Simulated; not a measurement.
C₃H₁₀Si: geometry relaxation (part 1 of 2)

The run: geometry relaxation of C₃H₁₀Si. Method and program: RKS PBE0-D4/def2-TZVP.

The geometry is a transition state displaced along its imaginary mode. The reaction was set up to form C2–H5 and to break Si1–C2 and C4–H5 (atoms counted from 1 in the order of the input); sticks are drawn by distance alone. Figures and captions count atoms from 1; the log counts them from 0 in places.

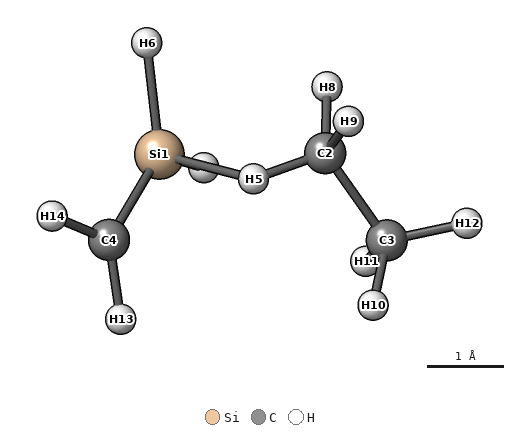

*The input geometry (ball-and-stick view, seen at a tilt; atoms are numbered from 1 in the order of the input).*

Bond lengths as drawn: C–C 1.51 Å, C–H 1.06 to 1.14 Å, C–Si 1.69 Å and H–Si 1.51 to 1.67 Å.

### Input
```yaml
crystal:
  periodic: [false, false, false]
  atoms:
    - {symbol: Si, position_ang: [-0.836051, 0.823781, 0.948592]}
    - {symbol: C, position_ang: [0.941621, -0.458078, 0.158875]}
    - {symbol: C, position_ang: [1.235829, -0.238923, -1.301890]}
    - {symbol: C, position_ang: [-2.137890, -0.100269, 0.392230]}
    - {symbol: H, position_ang: [-0.101405, -0.533103, 0.306782]}
    - {symbol: H, position_ang: [-0.358260, 0.761702, 2.375127]}
    - {symbol: H, position_ang: [-0.121512, 2.038224, 0.311118]}
    - {symbol: H, position_ang: [1.500748, 0.291348, 0.816551]}
    - {symbol: H, position_ang: [1.211649, -1.432522, 0.562387]}
    - {symbol: H, position_ang: [0.564672, -0.862544, -1.888214]}
    - {symbol: H, position_ang: [1.069823, 0.808350, -1.599619]}
    - {symbol: H, position_ang: [2.262451, -0.502006, -1.546145]}
    - {symbol: H, position_ang: [-2.442960, -0.042750, -0.640430]}
    - {symbol: H, position_ang: [-2.788715, -0.553210, 1.104635]}
basis:
  gaussian: {orbitals: def2-TZVP}
hamiltonian: {xc: pbe0, dispersion: d4}
relax: {f_tol: 0.005, max_steps: 200}
```

Machine: 4 threads of Arm Neoverse V2, 23 GiB of memory available, shared host.

Command:
```bash
dft run in.yaml --threads 4 --pin off --events-out ev --progress --plain --max-ram 9574MiB
```

### The program's output
```
Functional definition: PBE0
  name "PBE0"
  cite "Adamo & Barone, J. Chem. Phys. 110, 6158 (1999) doi:10.1063/1.478522"
  cite "Perdew, Burke & Ernzerhof, Phys. Rev. Lett. 77, 3865 (1996) doi:10.1103/PhysRevLett.77.3865"
  parent pbe
  parameter a = 0.25
  parameter kappa = 0.804
  parameter beta = 0.06672455060314922
  exchange = (1 - a)*pbe_x(kappa = kappa, mu = beta*pi^2/3) + a*exact_x
  correlation = pbe_c(beta = beta)
1248 factors; their error is unknown
mean field evaluation 1: about -11129.3421 eV, gradient 7.5e1 eV
mean field evaluation 2: about -11110.0142 eV, gradient 1.0e2 eV
mean field evaluation 4: about -11142.3533 eV, gradient 9.0e0 eV
mean field evaluation 8: about -11142.5401 eV, gradient 1.5e-1 eV
mean field evaluation 16: about -11142.5583 eV, gradient 2.4e-4 eV
mean field -11142.55829427 eV, -409.4814646172 hartree, gradient 1.5e-5 eV, S^2 0.000000; 0 other end points of the search recorded, 0 dependent functions left out
the calculation of the forces begins
reference -11142.55832828 eV, -409.4814658672 hartree; 21, 21 occupied and 169, 169 virtual orbitals, 1248 factors
relax step   1: F+E_penalty+E_count = -11142.77905196 eV  Δ(F+E_penalty+E_count) = +0.000e0 eV  max|allowed force component| = 3.814e0 eV/Å  Δτ_max = 0.0000 Å  (29 SCF iters, accepted)
these checks for a lower state are left out or cut short: starts, cluster_reference, orbital_swaps, neighbouring_geometries, increment
1248 factors; their error is unknown
mean field -11143.15418783 eV, -409.5033633017 hartree, gradient 1.1e-5 eV, S^2 0.000000; 0 other end points of the search recorded, 0 dependent functions left out
the calculation of the forces begins
reference -11143.15422230 eV, -409.5033645682 hartree; 21, 21 occupied and 169, 169 virtual orbitals, 1248 factors
relax step   2: F+E_penalty+E_count = -11143.36916270 eV  Δ(F+E_penalty+E_count) = -5.901e-1 eV  max|allowed force component| = 1.331e0 eV/Å  Δτ_max = 0.1921 Å  (30 SCF iters, accepted)
[... from here on the SCF iterations and repeated set-up lines of each step are left out, up to the last step ...]
relax step   3: F+E_penalty+E_count = -11143.80864005 eV  Δ(F+E_penalty+E_count) = -4.395e-1 eV  max|allowed force component| = 1.216e0 eV/Å  Δτ_max = 0.1923 Å  (30 SCF iters, accepted)
relax step   4: F+E_penalty+E_count = -11144.03945765 eV  Δ(F+E_penalty+E_count) = -2.308e-1 eV  max|allowed force component| = 6.607e-1 eV/Å  Δτ_max = 0.1947 Å  (30 SCF iters, accepted)
relax step   5: F+E_penalty+E_count = -11144.15976492 eV  Δ(F+E_penalty+E_count) = -1.203e-1 eV  max|allowed force component| = 2.901e-1 eV/Å  Δτ_max = 0.1998 Å  (30 SCF iters, accepted)
relax step   6: F+E_penalty+E_count = -11144.19391836 eV  Δ(F+E_penalty+E_count) = -3.415e-2 eV  max|allowed force component| = 9.823e-2 eV/Å  Δτ_max = 0.1840 Å  (29 SCF iters, accepted)
relax step   7: F+E_penalty+E_count = -11144.01941274 eV  Δ(F+E_penalty+E_count) = +1.745e-1 eV  max|allowed force component| = 1.314e0 eV/Å  Δτ_max = 0.2000 Å  (30 SCF iters, rejected (line search))
relax step   8: F+E_penalty+E_count = -11144.20098364 eV  Δ(F+E_penalty+E_count) = -7.065e-3 eV  max|allowed force component| = 8.731e-2 eV/Å  Δτ_max = 0.1000 Å  (30 SCF iters, accepted)
relax step   9: F+E_penalty+E_count = -11144.20419438 eV  Δ(F+E_penalty+E_count) = -3.211e-3 eV  max|allowed force component| = 1.210e-1 eV/Å  Δτ_max = 0.0831 Å  (29 SCF iters, accepted)
relax step  10: F+E_penalty+E_count = -11144.20569783 eV  Δ(F+E_penalty+E_count) = -1.503e-3 eV  max|allowed force component| = 6.393e-2 eV/Å  Δτ_max = 0.0338 Å  (30 SCF iters, accepted)
relax step  11: F+E_penalty+E_count = -11144.20664120 eV  Δ(F+E_penalty+E_count) = -9.434e-4 eV  max|allowed force component| = 5.458e-3 eV/Å  Δτ_max = 0.0321 Å  (31 SCF iters, accepted)
relax step  12: F+E_penalty+E_count = -11144.20716790 eV  Δ(F+E_penalty+E_count) = -5.267e-4 eV  max|allowed force component| = 2.913e-2 eV/Å  Δτ_max = 0.0502 Å  (29 SCF iters, accepted)
relax step  13: F+E_penalty+E_count = -11144.20735061 eV  Δ(F+E_penalty+E_count) = -1.827e-4 eV  max|allowed force component| = 6.133e-2 eV/Å  Δτ_max = 0.0545 Å  (30 SCF iters, accepted)
relax step  14: F+E_penalty+E_count = -11144.20775823 eV  Δ(F+E_penalty+E_count) = -4.076e-4 eV  max|allowed force component| = 2.996e-2 eV/Å  Δτ_max = 0.0100 Å  (32 SCF iters, accepted)
relax step  15: F+E_penalty+E_count = -11144.20728356 eV  Δ(F+E_penalty+E_count) = +4.747e-4 eV  max|allowed force component| = 5.626e-2 eV/Å  Δτ_max = 0.0105 Å  (32 SCF iters, rejected (line search))
relax step  16: F+E_penalty+E_count = -11144.20791356 eV  Δ(F+E_penalty+E_count) = -1.553e-4 eV  max|allowed force component| = 3.918e-3 eV/Å  Δτ_max = 0.0051 Å  (32 SCF iters, accepted)
relax step  17: F+E_penalty+E_count = -11144.20817723 eV  Δ(F+E_penalty+E_count) = -2.637e-4 eV  max|allowed force component| = 1.768e-2 eV/Å  Δτ_max = 0.0368 Å  (30 SCF iters, accepted)
relax step  18: F+E_penalty+E_count = -11144.20131849 eV  Δ(F+E_penalty+E_count) = +6.859e-3 eV  max|allowed force component| = 2.596e-1 eV/Å  Δτ_max = 0.1475 Å  (29 SCF iters, rejected (line search))
relax step  19: F+E_penalty+E_count = -11144.20757404 eV  Δ(F+E_penalty+E_count) = +6.032e-4 eV  max|allowed force component| = 3.924e-2 eV/Å  Δτ_max = 0.0180 Å  (31 SCF iters, rejected (line search))
relax step  20: F+E_penalty+E_count = -11144.20829706 eV  Δ(F+E_penalty+E_count) = -1.198e-4 eV  max|allowed force component| = 3.285e-3 eV/Å  Δτ_max = 0.0089 Å  (32 SCF iters, accepted)
relax step  21: F+E_penalty+E_count = -11144.20852051 eV  Δ(F+E_penalty+E_count) = -2.235e-4 eV  max|allowed force component| = 1.093e-2 eV/Å  Δτ_max = 0.0359 Å  (30 SCF iters, accepted)
relax step  22: F+E_penalty+E_count = -11144.20822729 eV  Δ(F+E_penalty+E_count) = +2.932e-4 eV  max|allowed force component| = 7.979e-2 eV/Å  Δτ_max = 0.0784 Å  (30 SCF iters, rejected (line search))
relax step  23: F+E_penalty+E_count = -11144.20293793 eV  Δ(F+E_penalty+E_count) = +5.583e-3 eV  max|allowed force component| = 1.462e-1 eV/Å  Δτ_max = 0.0392 Å  (31 SCF iters, rejected (line search))
relax step  24: F+E_penalty+E_count = -11144.20865502 eV  Δ(F+E_penalty+E_count) = -1.345e-4 eV  max|allowed force component| = 4.092e-3 eV/Å  Δτ_max = 0.0196 Å  (31 SCF iters, accepted)
relax step  25: F+E_penalty+E_count = -11144.20883314 eV  Δ(F+E_penalty+E_count) = -1.781e-4 eV  max|allowed force component| = 2.658e-2 eV/Å  Δτ_max = 0.0552 Å  (30 SCF iters, accepted)
relax step  26: F+E_penalty+E_count = -11144.20895158 eV  Δ(F+E_penalty+E_count) = -1.184e-4 eV  max|allowed force component| = 2.065e-2 eV/Å  Δτ_max = 0.0103 Å  (32 SCF iters, accepted)
relax step  27: F+E_penalty+E_count = -11144.20925686 eV  Δ(F+E_penalty+E_count) = -3.053e-4 eV  max|allowed force component| = 1.939e-2 eV/Å  Δτ_max = 0.0546 Å  (30 SCF iters, accepted)
relax step  28: F+E_penalty+E_count = -11144.20942272 eV  Δ(F+E_penalty+E_count) = -1.659e-4 eV  max|allowed force component| = 2.526e-2 eV/Å  Δτ_max = 0.0496 Å  (30 SCF iters, accepted)
relax step  29: F+E_penalty+E_count = -11144.20961530 eV  Δ(F+E_penalty+E_count) = -1.926e-4 eV  max|allowed force component| = 2.634e-2 eV/Å  Δτ_max = 0.0339 Å  (31 SCF iters, accepted)
relax step  30: F+E_penalty+E_count = -11144.20986037 eV  Δ(F+E_penalty+E_count) = -2.451e-4 eV  max|allowed force component| = 4.201e-2 eV/Å  Δτ_max = 0.0591 Å  (30 SCF iters, accepted)
relax step  31: F+E_penalty+E_count = -11144.21011727 eV  Δ(F+E_penalty+E_count) = -2.569e-4 eV  max|allowed force component| = 4.463e-2 eV/Å  Δτ_max = 0.0331 Å  (32 SCF iters, accepted)
relax step  32: F+E_penalty+E_count = -11144.21046351 eV  Δ(F+E_penalty+E_count) = -3.462e-4 eV  max|allowed force component| = 6.978e-2 eV/Å  Δτ_max = 0.0420 Å  (30 SCF iters, accepted)
relax step  33: F+E_penalty+E_count = -11144.21011406 eV  Δ(F+E_penalty+E_count) = +3.495e-4 eV  max|allowed force component| = 8.927e-2 eV/Å  Δτ_max = 0.0947 Å  (30 SCF iters, rejected (line search))
relax step  34: F+E_penalty+E_count = -11144.21093168 eV  Δ(F+E_penalty+E_count) = -4.682e-4 eV  max|allowed force component| = 3.000e-2 eV/Å  Δτ_max = 0.0470 Å  (30 SCF iters, accepted)
relax step  35: F+E_penalty+E_count = -11144.21112994 eV  Δ(F+E_penalty+E_count) = -1.983e-4 eV  max|allowed force component| = 5.771e-2 eV/Å  Δτ_max = 0.0975 Å  (30 SCF iters, accepted)
relax step  36: F+E_penalty+E_count = -11144.21150011 eV  Δ(F+E_penalty+E_count) = -3.702e-4 eV  max|allowed force component| = 3.141e-2 eV/Å  Δτ_max = 0.0099 Å  (32 SCF iters, accepted)
relax step  37: F+E_penalty+E_count = -11144.21165850 eV  Δ(F+E_penalty+E_count) = -1.584e-4 eV  max|allowed force component| = 2.874e-2 eV/Å  Δτ_max = 0.0144 Å  (31 SCF iters, accepted)
relax step  38: F+E_penalty+E_count = -11144.21212988 eV  Δ(F+E_penalty+E_count) = -4.714e-4 eV  max|allowed force component| = 2.775e-2 eV/Å  Δτ_max = 0.0860 Å  (30 SCF iters, accepted)
relax step  39: F+E_penalty+E_count = -11144.21223940 eV  Δ(F+E_penalty+E_count) = -1.095e-4 eV  max|allowed force component| = 4.792e-2 eV/Å  Δτ_max = 0.0746 Å  (30 SCF iters, accepted)
relax step  40: F+E_penalty+E_count = -11144.21256050 eV  Δ(F+E_penalty+E_count) = -3.211e-4 eV  max|allowed force component| = 2.587e-2 eV/Å  Δτ_max = 0.0095 Å  (32 SCF iters, accepted)
relax step  41: F+E_penalty+E_count = -11144.21282047 eV  Δ(F+E_penalty+E_count) = -2.600e-4 eV  max|allowed force component| = 2.043e-2 eV/Å  Δτ_max = 0.0254 Å  (31 SCF iters, accepted)
relax step  42: F+E_penalty+E_count = -11144.21315452 eV  Δ(F+E_penalty+E_count) = -3.340e-4 eV  max|allowed force component| = 1.553e-2 eV/Å  Δτ_max = 0.0684 Å  (29 SCF iters, accepted)
relax step  43: F+E_penalty+E_count = -11144.20763937 eV  Δ(F+E_penalty+E_count) = +5.515e-3 eV  max|allowed force component| = 1.941e-1 eV/Å  Δτ_max = 0.1952 Å  (29 SCF iters, rejected (line search))
relax step  44: F+E_penalty+E_count = -11144.16403216 eV  Δ(F+E_penalty+E_count) = +4.912e-2 eV  max|allowed force component| = 6.465e-1 eV/Å  Δτ_max = 0.0976 Å  (30 SCF iters, rejected (line search))
relax step  45: F+E_penalty+E_count = -11144.21322633 eV  Δ(F+E_penalty+E_count) = -7.181e-5 eV  max|allowed force component| = 1.849e-2 eV/Å  Δτ_max = 0.0195 Å  (32 SCF iters, accepted)
relax step  46: F+E_penalty+E_count = -11144.21292128 eV  Δ(F+E_penalty+E_count) = +3.050e-4 eV  max|allowed force component| = 7.639e-2 eV/Å  Δτ_max = 0.0971 Å  (30 SCF iters, rejected (line search))
relax step  47: F+E_penalty+E_count = -11144.21343319 eV  Δ(F+E_penalty+E_count) = -2.069e-4 eV  max|allowed force component| = 2.634e-2 eV/Å  Δτ_max = 0.0485 Å  (30 SCF iters, accepted)
relax step  48: F+E_penalty+E_count = -11144.21348963 eV  Δ(F+E_penalty+E_count) = -5.645e-5 eV  max|allowed force component| = 2.272e-2 eV/Å  Δτ_max = 0.0106 Å  (32 SCF iters, accepted)
relax step  49: F+E_penalty+E_count = -11144.21370981 eV  Δ(F+E_penalty+E_count) = -2.202e-4 eV  max|allowed force component| = 2.605e-2 eV/Å  Δτ_max = 0.0412 Å  (31 SCF iters, accepted)
relax step  50: F+E_penalty+E_count = -11144.21349906 eV  Δ(F+E_penalty+E_count) = +2.107e-4 eV  max|allowed force component| = 7.417e-2 eV/Å  Δτ_max = 0.0989 Å  (30 SCF iters, rejected (line search))
relax step  51: F+E_penalty+E_count = -11144.21393424 eV  Δ(F+E_penalty+E_count) = -2.244e-4 eV  max|allowed force component| = 2.947e-2 eV/Å  Δτ_max = 0.0487 Å  (30 SCF iters, accepted)
relax step  52: F+E_penalty+E_count = -11144.21348609 eV  Δ(F+E_penalty+E_count) = +4.482e-4 eV  max|allowed force component| = 4.649e-2 eV/Å  Δτ_max = 0.0544 Å  (29 SCF iters, rejected (line search))
relax step  53: F+E_penalty+E_count = -11144.21419359 eV  Δ(F+E_penalty+E_count) = -2.593e-4 eV  max|allowed force component| = 8.404e-3 eV/Å  Δτ_max = 0.0263 Å  (31 SCF iters, accepted)
relax step  54: F+E_penalty+E_count = -11144.21433180 eV  Δ(F+E_penalty+E_count) = -1.382e-4 eV  max|allowed force component| = 6.238e-3 eV/Å  Δτ_max = 0.0274 Å  (31 SCF iters, accepted)
relax step  55: F+E_penalty+E_count = -11144.21455399 eV  Δ(F+E_penalty+E_count) = -2.222e-4 eV  max|allowed force component| = 1.175e-2 eV/Å  Δτ_max = 0.0406 Å  (30 SCF iters, accepted)
relax step  56: F+E_penalty+E_count = -11144.21480408 eV  Δ(F+E_penalty+E_count) = -2.501e-4 eV  max|allowed force component| = 2.430e-2 eV/Å  Δτ_max = 0.0624 Å  (30 SCF iters, accepted)
relax step  57: F+E_penalty+E_count = -11144.21488022 eV  Δ(F+E_penalty+E_count) = -7.613e-5 eV  max|allowed force component| = 2.179e-2 eV/Å  Δτ_max = 0.0146 Å  (32 SCF iters, accepted)
relax step  58: F+E_penalty+E_count = -11144.21512126 eV  Δ(F+E_penalty+E_count) = -2.410e-4 eV  max|allowed force component| = 4.228e-2 eV/Å  Δτ_max = 0.0547 Å  (30 SCF iters, accepted)
relax step  59: F+E_penalty+E_count = -11144.21507072 eV  Δ(F+E_penalty+E_count) = +5.055e-5 eV  max|allowed force component| = 5.815e-2 eV/Å  Δτ_max = 0.0571 Å  (30 SCF iters, rejected (line search))
relax step  60: F+E_penalty+E_count = -11144.21531677 eV  Δ(F+E_penalty+E_count) = -1.955e-4 eV  max|allowed force component| = 2.990e-2 eV/Å  Δτ_max = 0.0278 Å  (31 SCF iters, accepted)
relax step  61: F+E_penalty+E_count = -11144.21547497 eV  Δ(F+E_penalty+E_count) = -1.582e-4 eV  max|allowed force component| = 4.294e-2 eV/Å  Δτ_max = 0.0977 Å  (30 SCF iters, accepted)
relax step  62: F+E_penalty+E_count = -11144.21572449 eV  Δ(F+E_penalty+E_count) = -2.495e-4 eV  max|allowed force component| = 3.295e-2 eV/Å  Δτ_max = 0.0077 Å  (32 SCF iters, accepted)
relax step  63: F+E_penalty+E_count = -11144.21581892 eV  Δ(F+E_penalty+E_count) = -9.443e-5 eV  max|allowed force component| = 2.830e-2 eV/Å  Δτ_max = 0.0076 Å  (32 SCF iters, accepted)
relax step  64: F+E_penalty+E_count = -11144.21595824 eV  Δ(F+E_penalty+E_count) = -1.393e-4 eV  max|allowed force component| = 2.097e-2 eV/Å  Δτ_max = 0.0310 Å  (31 SCF iters, accepted)
relax step  65: F+E_penalty+E_count = -11144.21610146 eV  Δ(F+E_penalty+E_count) = -1.432e-4 eV  max|allowed force component| = 3.420e-2 eV/Å  Δτ_max = 0.0793 Å  (30 SCF iters, accepted)
relax step  66: F+E_penalty+E_count = -11144.21618446 eV  Δ(F+E_penalty+E_count) = -8.300e-5 eV  max|allowed force component| = 1.901e-2 eV/Å  Δτ_max = 0.0091 Å  (32 SCF iters, accepted)
relax step  67: F+E_penalty+E_count = -11144.21626369 eV  Δ(F+E_penalty+E_count) = -7.924e-5 eV  max|allowed force component| = 6.996e-3 eV/Å  Δτ_max = 0.0268 Å  (31 SCF iters, accepted)
relax step  68: F+E_penalty+E_count = -11144.21629910 eV  Δ(F+E_penalty+E_count) = -3.540e-5 eV  max|allowed force component| = 1.105e-2 eV/Å  Δτ_max = 0.0455 Å  (30 SCF iters, accepted)
```

The PBE0-D4/def2-TZVP run behind this (14 atoms in its input) needed 2.7 min on 4 threads of Arm Neoverse V2. The machine was shared, and the program was a development build.
